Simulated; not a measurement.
# Relaxation around a Si vacancy in Si

A Si vacancy in Si, a crystal with space group Fd3̄m: charge state +2, in a supercell of 53 atoms whose total spin moment was set to 2 μB. The atoms were relaxed with PBEsol.

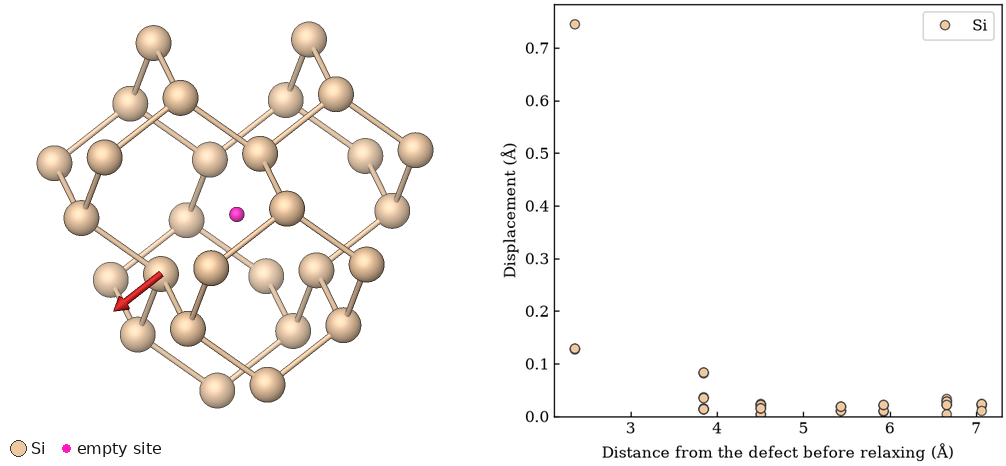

Left: the surroundings of the defect before relaxing, with arrows 2 times as long as the displacements. Right: how far each atom moves.

The nearest neighbours of the empty site are four Si. Their distance from it grows from 2.35 to 2.63 Å on average. They don't all do so alike: afterwards they lie between 2.48 and 3.10 Å away. The largest displacement is 0.74 Å; beyond 5.8 Å, half the shortest distance between a defect and its periodic image, no atom moves by more than 0.04 Å.

The run (relaxation of atoms, PBEsol, spin-polarised, Si, 53 atoms, charge +2, k-mesh 1×1×1, cutoff 420 eV) took 72 s on 4 threads of Arm Neoverse V2, shared host.
